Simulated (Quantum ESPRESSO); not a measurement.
# ZrS2 (P-3m1): phonons by level of theory

Aim: how far do the phonons of ZrS2 (P-3m1) hang on the functional and the potentials?

Program: Quantum ESPRESSO 7.5. Level of theory: DFT LDA, scalar-relativistic, plane waves, PseudoDojo norm-conserving pseudopotentials. Results are calculated unless marked as measured.

**Measured values to reproduce.**

For ZrS2, trigonal layered 1T (bulk crystal), “High temperature equilibrium of 3D and 2D chalcogenide perovskites” (2022, arxiv:2212.01429) quotes earlier work: lattice constant a 3.663 Å [Literature value quoted for comparison; measurement temperature not given]; lattice constant c 5.821 Å [Literature value quoted for comparison; measurement temperature not given].

“Stress-Tuned Optical Transitions in Layered 1T-MX2 (M= Hf, Zr, Sn; X= S, Se) Crystals” (2022, arxiv:2210.12074) quotes from earlier work for ZrS2, 1T octahedral layered (bulk crystal): band gap (fundamental indirect gap, quoted from earlier experiment) 1.68 eV [Literature value; other experiments cited in the same table give 1.70 and 1.78 eV.].

“Deviatoric stress-induced metallization, layer reconstruction and collapse of van der Waals bonded zirconium disulfide” (2024, pmc:11193816) reports for ZrS2, 1T trigonal (phase I), by Raman scattering, 532 nm (commercial powder at ambient conditions): Raman mode (Eg in-plane) 248.8 cm⁻¹; Raman mode (A1g out-of-plane) 332.7 cm⁻¹ [Overlaps with a broad neighbouring peak at 312.7 cm-1].

This is a report of a sequence of runs, with most program output left out.

**1. The structure**

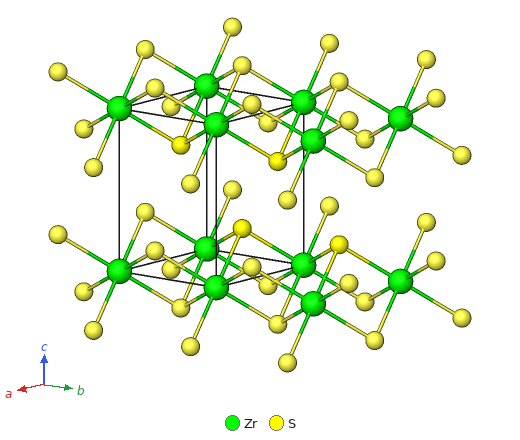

Start, viewed from a free direction; zirconium green, sulfur yellow. 1×2×1 cells are drawn. Some periodic images of atoms are drawn too.

**2. A first look**

Before anything dear is run, a loose run with smearing shows whether this is a metal and how far the cell is from rest.

probe.in

```
&control
   calculation = 'scf'
   prefix = 'x'
   outdir = './tmp'
   pseudo_dir = './pseudo'
   tprnfor = .true.
   tstress = .true.
   verbosity = 'high'
/
&system
   ibrav = 0
   nat = 3
   ntyp = 2
   ecutwfc = 70.0
   occupations = 'smearing'
   smearing = 'gaussian'
   degauss = 0.01
/
&electrons
   conv_thr = 1.0d-07
   mixing_beta = 0.7
   electron_maxstep = 100
/
ATOMIC_SPECIES
 Zr     91.2240  Zr.upf
 S      32.0600  S.upf
CELL_PARAMETERS angstrom
     3.691382550    0.000000000    0.000000000
    -1.845691270    3.196831060    0.000000000
     0.000000000    0.000000000    6.041077010
ATOMIC_POSITIONS crystal
 Zr     0.000000000   0.000000000   0.000000000
 S      0.666666670   0.333333330   0.762090030
 S      0.333333330   0.666666670   0.237909970
K_POINTS automatic
 6 6 4 0 0 0
```

Launch:

```sh
OMP_NUM_THREADS=1 mpirun -n 8 pw.x -nk 8 -in probe.in > probe.out
```

It took 5.2 s on 8 MPI ranks of Arm Neoverse V1, shared host.

Read from the output:

* volume per atom: 23.76 Å³
* pressure: -4.455 GPa
* gap on the k-mesh: 0.9484 eV

A gap of 0.95 eV opens on this mesh, so the crystal is taken as an insulator; the start stands at -4.5 GPa.

**3. Relaxing the cell and atoms**

The relaxation runs at a cutoff a fifth above that of the response, since stress converges more slowly with the basis than frequencies do. Forces and stress are brought to rest with tight thresholds.

relax.in

```
&control
   calculation = 'vc-relax'
   prefix = 'x'
   outdir = './tmp'
   pseudo_dir = './pseudo'
   tprnfor = .true.
   tstress = .true.
   forc_conv_thr = 2.0d-05
   etot_conv_thr = 1.0d-07
   nstep = 40
/
&system
   ibrav = 0
   nat = 3
   ntyp = 2
   ecutwfc = 84
   occupations = 'fixed'
   nbnd = 14
/
&electrons
   conv_thr = 1.0d-11
   mixing_beta = 0.7
   electron_maxstep = 100
/
&ions
/
&cell
   press_conv_thr = 0.2
/
ATOMIC_SPECIES
 Zr     91.2240  Zr.upf
 S      32.0600  S.upf
CELL_PARAMETERS angstrom
     3.691382550    0.000000000    0.000000000
    -1.845691270    3.196831060    0.000000000
     0.000000000    0.000000000    6.041077010
ATOMIC_POSITIONS crystal
 Zr     0.000000000   0.000000000   0.000000000
 S      0.666666670   0.333333330   0.762090030
 S      0.333333330   0.666666670   0.237909970
K_POINTS automatic
 9 9 4 0 0 0
```

Launch:

```sh
OMP_NUM_THREADS=1 mpirun -n 8 pw.x -nk 8 -in relax.in > relax.out
```

It took 3.1 min on 8 MPI ranks.

The steps of the relaxation:

```tsv
step	energy less that of the first step (eV)	largest force (eV/Å)	pressure (GPa)	volume (Å³)
1	0.0000	0.2905	-4.51	71.29
2	-0.0374	0.0273	-2.20	69.66
3	-0.0499	0.2768	-0.09	68.13
4	-0.0533	0.2642	0.08	67.80
5	-0.0573	0.2176	0.08	67.47
6	-0.0616	0.1441	0.01	67.02
7	-0.0653	0.0430	-0.11	66.34
8	-0.0674	0.0135	-0.18	65.82
9	-0.0712	0.0713	-0.23	64.99
10	-0.0761	0.1125	-0.20	63.98
11	-0.0810	0.1244	-0.05	62.78
12	-0.0832	0.0761	-0.11	63.03
13	-0.0840	0.0061	-0.04	63.33
14	-0.0840	0.0006	0.00	63.30
15	-0.0840	0.0000	0.00	63.30
16	-0.0839	0.0000	0.00	63.30
```

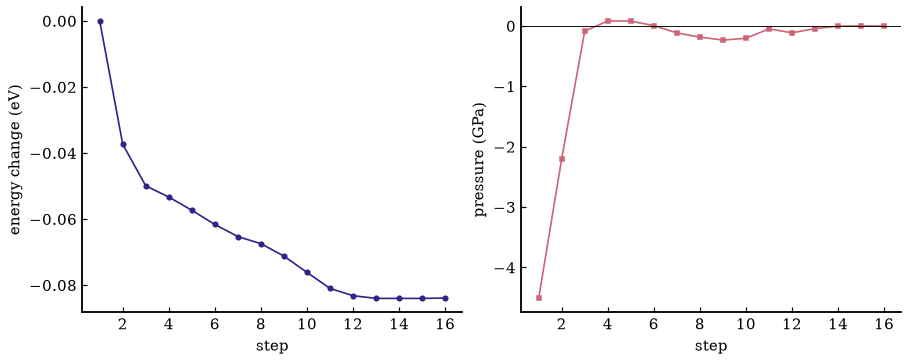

Energy and pressure along the relaxation.

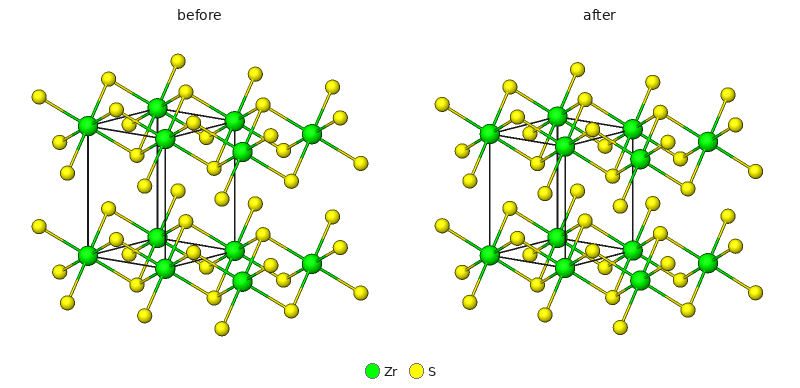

Before and after, at one scale.

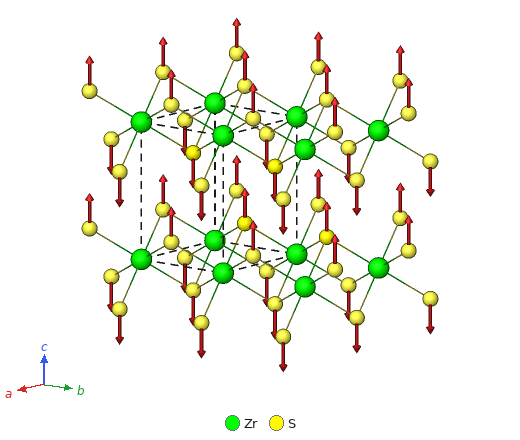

Displacements in the relaxation, exaggerated, measured against the changing cell; the longest in the cell stands for 0.11 Å. 1×2×1 cells are drawn. Some periodic images of atoms are drawn too.

```tsv
conventional cell, symmetrised	before	after	change
a (Å)	3.691	3.596	-2.6 %
b (Å)	3.691	3.596	-2.6 %
c (Å)	6.041	5.653	-6.4 %
volume (Å³/atom)	23.76	21.10	-11.2 %
```

The atoms that moved most (Å, as changes of fractional coordinates times the final cell):

```tsv
atom	dx	dy	dz	length
S3	0.000	0.000	0.107	0.107
S2	0.000	0.000	-0.107	0.107
```

Final coordinates:

```xyz
3
Lattice="3.5961 0.0000 0.0000 -1.7980 3.1143 0.0000 0.0000 0.0000 5.6525" Properties=species:S:1:pos:R:3 pbc="T T T"
Zr    0.0000    0.0000    0.0000
S     1.7980    1.0381    4.2006
S     0.0000    2.0762    1.4519
```

The last row of the table of steps is pw.x's closing run on a basis chosen anew for the final cell, so its energy can jump.

This step gave:

```
volume per atom   : 21.10 Å³
pressure          : -0.002 GPa
gap on the k-mesh : 0.5065 eV
```

The volume changes by -11.2 % from the cell with which this run began.

**4. Ground state**

The response is built on this ground state, so it is converged far tighter than an energy would need. With a gap, occupations are fixed, which also allows the response to an electric field.

scf.in

```
&control
   calculation = 'scf'
   prefix = 'x'
   outdir = './tmp'
   pseudo_dir = './pseudo'
   tprnfor = .true.
   tstress = .true.
/
&system
   ibrav = 0
   nat = 3
   ntyp = 2
   ecutwfc = 70.0
   occupations = 'fixed'
   nbnd = 14
/
&electrons
   conv_thr = 1.0d-12
   mixing_beta = 0.7
   electron_maxstep = 100
/
ATOMIC_SPECIES
 Zr     91.2240  Zr.upf
 S      32.0600  S.upf
CELL_PARAMETERS angstrom
     3.596063989    0.000000000    0.000000000
    -1.798031992    3.114282769    0.000000000
     0.000000000    0.000000000    5.652541887
ATOMIC_POSITIONS crystal
 Zr     0.000000000   0.000000000   0.000000000
 S      0.666666667   0.333333333   0.743139567
 S      0.333333333   0.666666667   0.256860433
K_POINTS automatic
 9 9 4 0 0 0
```

Launch:

```sh
OMP_NUM_THREADS=1 mpirun -n 8 pw.x -nk 8 -in scf.in > scf.out
```

The job ended after 11 s (8 MPI ranks; 88 s of CPU time).

This step gave:

- pressure: 0 GPa

The cell stands at 0 GPa, close enough for phonons.

**5. Zone-centre response**

At q = 0 one unit cell holds all displacements; symmetry groups them into irreducible representations that are solved one by one. The response to a field gives ε∞ and the Born charges, which polar modes need.

ph.in

```
phonons
&inputph
   prefix = 'x'
   outdir = './tmp'
   fildyn = 'g.dyn'
   tr2_ph = 1.0d-18
   epsil = .true.
/
0.000000000000 0.000000000000 0.000000000000
```

Launch:

```sh
OMP_NUM_THREADS=1 mpirun -n 8 ph.x -nk 8 -in ph.in > ph.out
```

Run time: 4.5 min. Hardware: 8 MPI ranks.

Numbers from this step:

| Quantity | Value |
| --- | --- |
| miss of the charge sum rule | 0.08474 e |
| largest acoustic frequency at the zone centre before the sum rule | 0.77 cm⁻¹ |
| highest optical zone-centre mode (no LO-TO term) | 326.1 cm⁻¹ |
| lowest optical zone-centre mode | 163.8 cm⁻¹ |
| mean high-frequency dielectric constant | 11.85 |
| largest Born charge in size (third of the trace) | 5.572 e |

Born charge (rows field, columns displacement), before the sum rule (e), principal values of the symmetric part by kind of site:

```tsv
atom	atoms with these values	low	middle	high	mean
Zr1	1	2.25	7.23	7.23	5.57
S2	2	-3.66	-3.66	-1.13	-2.82
```

In full for Zr1:

```
7.23 0.00 0.00
0.00 7.23 0.00
0.00 0.00 2.25
```

High-frequency dielectric tensor:

```
14.01  0.00  0.00
 0.00 14.01  0.00
 0.00  0.00  7.54
```

The acoustic modes at Γ come out as far as 0.8 cm⁻¹ from zero, where they should vanish, a small numerical error; the Born charges miss their sum rule by 0.085 e, too much: mesh or cutoff is short for the field response.

**6. Zone-centre analysis**

A rigid shift of the crystal must cost nothing, but grids and finite bases break this; the acoustic sum rule is imposed before the matrix is diagonalised again. With Born charges the intensities follow, and the static dielectric tensor.

dynmat.in

```
&input
   fildyn = 'g.dyn'
   asr = 'crystal'
   fileig = 'dynmat.eig'
   lperm = .true.
/
```

Launch:

```sh
dynmat.x -in dynmat.in > dynmat.out
```

Elapsed: 0.46 s, on 1 thread.

Numbers from this step:

- mean static dielectric constant: 39.24

Unit eigenvectors of the mass-weighted matrix after the sum rule; no LO-TO term. The modes at Γ (shares of kinetic energy by element, %):

```tsv
mode	frequency (cm⁻¹)	symmetry	Zr %	S %
1	0.0	acoustic	59	41
2	0.0	acoustic	59	41
3	0.0	acoustic	59	41
4	163.8	Eu	41	59
5	163.8	Eu	41	59
6	255.4	Eg	0	100
7	255.4	Eg	0	100
8	321.0	A1g	0	100
9	326.1	A2u	41	59
```

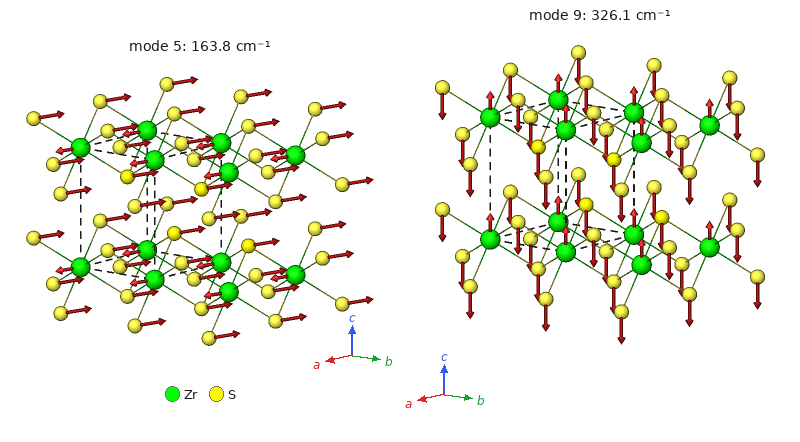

Displacement patterns of modes 5 and 9 at Γ; arrows are exaggerated. 1×2×1 cells are drawn. Some periodic images of atoms are drawn too.

Degenerate modes summed, no LO-TO term. Infrared lines, with heights relative to the strongest:

```tsv
position (cm⁻¹)	lines merged	label	IR intensity, relative
164	2	Eu	100
255	2	Eg	0.0
321	1	A1g	0.0
326	1	A2u	4.8
```

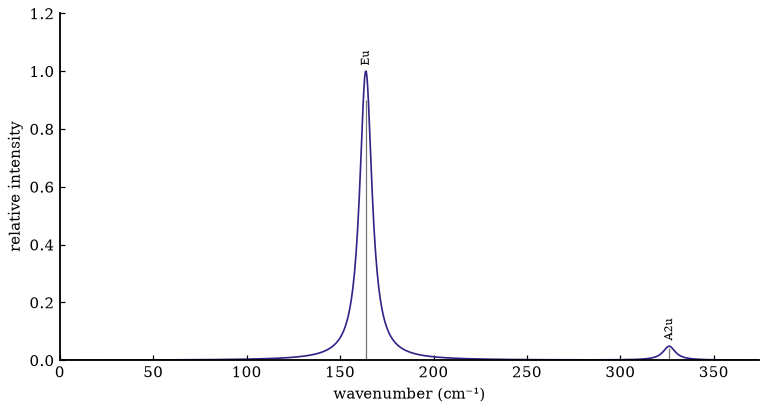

The infrared spectrum, broadened with Lorentzians of width 8 cm⁻¹; bars mark the lines.

Static dielectric tensor (ions relaxed, fixed cell):

```
54.60  0.00  0.00
 0.00 54.60  0.00
 0.00  0.00  8.53
```

The rule moves no optical mode by more than 0.1 cm⁻¹.

**7. The LO-TO splitting (1 0 0)**

A longitudinal polar mode sets up a macroscopic field that stiffens it; the term hangs on the direction from which q goes to zero.

dynmat.in

```
&input
   fildyn = 'g.dyn'
   asr = 'crystal'
   fileig = 'dynmat.eig'
   q(1) = 1.0
   q(2) = 0.0
   q(3) = 0.0
/
```

Launch:

```sh
dynmat.x -in dynmat.in > dynmat.out
```

It took 0.45 s on 1 thread.

This step gave:

- highest mode moved by the LO-TO term: 323.3 cm⁻¹

Zone-centre frequencies as printed; negative means imaginary. Modes:

```tsv
mode	frequency (cm⁻¹)
1	0
2	0
3	0
4	163.8
5	255.4
6	255.4
7	321
8	323.3
9	326.1
```

The field moves one mode, from 164 to 323 cm⁻¹; the others stay.

**8. The LO-TO splitting (0 0 1)**

dynmat.in

```
&input
   fildyn = 'g.dyn'
   asr = 'crystal'
   fileig = 'dynmat.eig'
   q(1) = 0.0
   q(2) = 0.0
   q(3) = 1.0
/
```

Launch:

```sh
dynmat.x -in dynmat.in > dynmat.out
```

Wall time 0.45 s (1 thread).

Read from the output:

- highest mode moved by the LO-TO term: 346.7 cm⁻¹

Zone-centre frequencies as printed; negative means imaginary. Modes:

```tsv
mode	frequency (cm⁻¹)
1	0
2	0
3	0
4	163.8
5	163.8
6	255.4
7	255.4
8	321
9	346.7
```

The field moves one mode, from 326 to 347 cm⁻¹; the others stay.

**9. The LO-TO splitting (1 1 1)**

dynmat.in

```
&input
   fildyn = 'g.dyn'
   asr = 'crystal'
   fileig = 'dynmat.eig'
   q(1) = 1.0
   q(2) = 1.0
   q(3) = 1.0
/
```

Launch:

```sh
dynmat.x -in dynmat.in > dynmat.out
```

The job ended after 0.45 s (1 thread).

This step gave:

* highest mode moved by the LO-TO term: 340.3 cm⁻¹

Zone-centre frequencies as printed; negative means imaginary. Modes:

```tsv
mode	frequency (cm⁻¹)
1	0
2	0
3	0
4	163.8
5	255.4
6	255.4
7	285.6
8	321
9	340.3
```

The field moves 2 modes; the highest of them now lies at 340 cm⁻¹, where the highest that moved away lay at 326.

**10. Relaxation, PBEsol, PseudoDojo NC**

Each level has its own equilibrium cell, and frequencies belong to that cell.

The potential files change with the level, under the same file names as before.

This step: DFT PBEsol, scalar-relativistic, plane waves, PseudoDojo norm-conserving pseudopotentials (Quantum ESPRESSO 7.5).

relax.in

```
&control
   calculation = 'vc-relax'
   prefix = 'x'
   outdir = './tmp'
   pseudo_dir = './pseudo'
   tprnfor = .true.
   tstress = .true.
   forc_conv_thr = 2.0d-05
   etot_conv_thr = 1.0d-07
   nstep = 40
/
&system
   ibrav = 0
   nat = 3
   ntyp = 2
   ecutwfc = 79
   occupations = 'fixed'
   nbnd = 14
/
&electrons
   conv_thr = 1.0d-11
   mixing_beta = 0.7
   electron_maxstep = 100
/
&ions
/
&cell
   press_conv_thr = 0.2
/
ATOMIC_SPECIES
 Zr     91.2240  Zr.upf
 S      32.0600  S.upf
CELL_PARAMETERS angstrom
     3.596063989    0.000000000    0.000000000
    -1.798031992    3.114282769    0.000000000
     0.000000000    0.000000000    5.652541887
ATOMIC_POSITIONS crystal
 Zr     0.000000000   0.000000000   0.000000000
 S      0.666666667   0.333333333   0.743139567
 S      0.333333333   0.666666667   0.256860433
K_POINTS automatic
 12 12 6 0 0 0
```

Launch:

```sh
OMP_NUM_THREADS=1 mpirun -n 8 pw.x -nk 8 -in relax.in > relax.out
```

Run time: 4.4 min. Hardware: 8 MPI ranks; 35 min of CPU time.

The steps of the relaxation:

```tsv
step	energy less that of the first step (eV)	largest force (eV/Å)	pressure (GPa)	volume (Å³)
1	0.0000	0.1399	2.33	63.30
2	-0.0079	0.0390	0.88	64.06
3	-0.0096	0.1166	0.16	64.55
4	-0.0106	0.1318	-0.10	64.84
5	-0.0117	0.1271	-0.23	65.12
6	-0.0132	0.1064	-0.30	65.46
7	-0.0148	0.0661	-0.30	65.90
8	-0.0163	0.0005	-0.16	66.50
9	-0.0168	0.0282	-0.05	66.75
10	-0.0173	0.0431	0.07	66.96
11	-0.0177	0.0327	0.12	67.08
12	-0.0178	0.0117	0.06	67.09
13	-0.0178	0.0019	0.02	67.08
14	-0.0178	0.0001	0.00	67.08
15	-0.0179	0.0001	0.00	67.08
```

```tsv
conventional cell, symmetrised	before	after	change
a (Å)	3.596	3.627	+0.9 %
b (Å)	3.596	3.627	+0.9 %
c (Å)	5.653	5.886	+4.1 %
volume (Å³/atom)	21.10	22.36	+6.0 %
```

The atoms that moved most (Å, as changes of fractional coordinates times the final cell):

```tsv
atom	dx	dy	dz	length
S2	0.000	0.000	0.058	0.058
S3	0.000	0.000	-0.058	0.058
```

Final coordinates:

```xyz
3
Lattice="3.6274 0.0000 0.0000 -1.8137 3.1414 0.0000 0.0000 0.0000 5.8862" Properties=species:S:1:pos:R:3 pbc="T T T"
Zr    0.0000    0.0000    0.0000
S     1.8137    1.0471    4.4324
S     0.0000    2.0943    1.4538
```

This step gave:

- volume per atom: 22.36 Å³
- pressure: 0.003000 GPa
- gap on the k-mesh: 0.7607 eV

The volume changes by +6.0 % from the cell with which this run began.

**11. Ground state, PBEsol, PseudoDojo NC**

scf.in

```
&control
   calculation = 'scf'
   prefix = 'x'
   outdir = './tmp'
   pseudo_dir = './pseudo'
   tprnfor = .true.
   tstress = .true.
/
&system
   ibrav = 0
   nat = 3
   ntyp = 2
   ecutwfc = 66.0
   occupations = 'fixed'
   nbnd = 14
/
&electrons
   conv_thr = 1.0d-12
   mixing_beta = 0.7
   electron_maxstep = 100
/
ATOMIC_SPECIES
 Zr     91.2240  Zr.upf
 S      32.0600  S.upf
CELL_PARAMETERS angstrom
     3.627431066    0.000000000    0.000000000
    -1.813715532    3.141447454    0.000000000
     0.000000000    0.000000000    5.886207350
ATOMIC_POSITIONS crystal
 Zr     0.000000000   0.000000000   0.000000000
 S      0.666666667   0.333333333   0.753008028
 S      0.333333333   0.666666667   0.246991972
K_POINTS automatic
 9 9 4 0 0 0
```

Launch:

```sh
OMP_NUM_THREADS=1 mpirun -n 8 pw.x -nk 8 -in scf.in > scf.out
```

Run time: 11 s. Hardware: 8 MPI ranks.

Numbers from this step:

```yaml
pressure: 0.007333 GPa
gap_on_the_k_mesh: 0.8026 eV
```

**12. Linear response at Γ, PBEsol, PseudoDojo NC**

It starts from a fresh copy of the ground state of step 11.

ph.in is that of step 5.

Launch:

```sh
OMP_NUM_THREADS=1 mpirun -n 8 ph.x -nk 8 -in ph.in > ph.out
```

Wall time 4.4 min (8 MPI ranks); 36 min of CPU time.

Read from the output:

| Item | Value |
| --- | --- |
| miss of the charge sum rule | 0.07112 e |
| largest acoustic frequency at the zone centre before the sum rule | -6.87 cm⁻¹ |
| highest optical zone-centre mode (no LO-TO term) | 323.3 cm⁻¹ |
| lowest optical zone-centre mode | 157.8 cm⁻¹ |
| mean high-frequency dielectric constant | 10.41 |
| largest Born charge in size (third of the trace) | 5.426 e |

Born charge (rows field, columns displacement), before the sum rule (e), principal values of the symmetric part by kind of site:

```tsv
atom	atoms with these values	low	middle	high	mean
Zr1	1	1.96	7.16	7.16	5.43
S2	2	-3.62	-3.62	-0.98	-2.74
```

In full for Zr1:

```
7.16 0.00 0.00
0.00 7.16 0.00
0.00 0.00 1.96
```

The acoustic modes at Γ come out as far as 6.9 cm⁻¹ from zero, where they should vanish, a small numerical error; the Born charges miss their sum rule by 0.071 e, too much: mesh or cutoff is short for the field response.

**13. Zone-centre analysis, PBEsol, PseudoDojo NC**

dynmat.in

```
&input
   fildyn = 'g.dyn'
   asr = 'crystal'
   fileig = 'dynmat.eig'
   lperm = .true.
/
```

Launch:

```sh
dynmat.x -in dynmat.in > dynmat.out
```

The job ended after 0.46 s (1 thread).

This step gave:

```yaml
highest_optical_zone_centre_mode_no_lo_to_term: 323.2 cm⁻¹
lowest_optical_zone_centre_mode: 157.6 cm⁻¹
mean_static_dielectric_constant: 37.63
```

Unit eigenvectors of the mass-weighted matrix after the sum rule; no LO-TO term. Modes at Γ, with each element's share of the kinetic energy:

```tsv
mode	frequency (cm⁻¹)	symmetry	Zr %	S %
1	0.0	acoustic	59	41
2	0.0	acoustic	59	41
3	0.0	acoustic	59	41
4	157.6	Eu	41	59
5	157.6	Eu	41	59
6	250.2	Eg	0	100
7	250.2	Eg	0	100
8	312.7	A1g	0	100
9	323.2	A2u	41	59
```

With PBEsol and PseudoDojo NC the highest optical mode lies at 323 cm⁻¹, -0.9 % from the first level, in a cell 6.0 % larger.

**14. A frozen mode, PBEsol, PseudoDojo NC**

The atoms are moved along one mode, by 0.015 Å at most in any Cartesian component, and the restoring forces give its frequency without the response code: a check of the response kernel of this functional.

frozen.in

```
&control
   calculation = 'scf'
   prefix = 'x'
   outdir = './tmp'
   pseudo_dir = './pseudo'
   tprnfor = .true.
/
&system
   ibrav = 0
   nat = 3
   ntyp = 2
   ecutwfc = 66.0
   occupations = 'fixed'
   nbnd = 14
/
&electrons
   conv_thr = 1.0d-11
   mixing_beta = 0.7
   electron_maxstep = 100
/
ATOMIC_SPECIES
 Zr     91.2240  Zr.upf
 S      32.0600  S.upf
CELL_PARAMETERS angstrom
     3.627431066    0.000000000    0.000000000
    -1.813715532    3.141447454    0.000000000
     0.000000000    0.000000000    5.886207350
ATOMIC_POSITIONS crystal
 Zr     0.000000000   0.000000000   0.001791170
 S      0.666666667   0.333333333   0.750459698
 S      0.333333333   0.666666667   0.244443642
K_POINTS automatic
 9 9 4 0 0 0
```

Launch:

```sh
OMP_NUM_THREADS=1 mpirun -n 8 pw.x -nk 8 -in frozen.in > frozen.out
```

The job ended after 11 s (8 MPI ranks).

Read from the output:

| Property | Result |
| --- | --- |
| gap on the k-mesh | 0.8072 eV |
| frequency from the forces | 323.3 cm⁻¹ |
| frequency from linear response | 323.2 cm⁻¹ |

The forces give 323.3 cm⁻¹ against 323.2 cm⁻¹ from linear response after the sum rule.

**15. A frozen mode, PBEsol, PseudoDojo NC**

frozen.in: that of step 14 with these lines changed.

```diff
@@ -28,5 +28,5 @@
 ATOMIC_POSITIONS crystal
- Zr     0.000000000   0.000000000   0.001791170
- S      0.666666667   0.333333333   0.750459698
- S      0.333333333   0.666666667   0.244443642
+ Zr     0.004233104   0.002652210   0.000000000
+ S      0.660644475   0.329559266   0.753008028
+ S      0.327311142   0.662892599   0.246991972
 K_POINTS automatic
```

Wall time 30 s (8 MPI ranks).

This step gave:

```
gap on the k-mesh              : 0.8100 eV
frequency from the forces      : 158.9 cm⁻¹
frequency from linear response : 157.6 cm⁻¹
```

The forces give 158.9 cm⁻¹ against 157.6 cm⁻¹ from linear response after the sum rule.

(Continued in part 2 of 3.)

[Host names and launcher messages were left out of these logs when they were recorded.]

[Logs are printed without paths, hosts, clocks, repeated set-up lines and the standing remarks that a program may print on its own settings, such as how far it seeks lower states.]

[Hosts, paths, dates, database ids (printed as entryN), source tags and the programs' standing remarks are cut or masked in the printed files.]
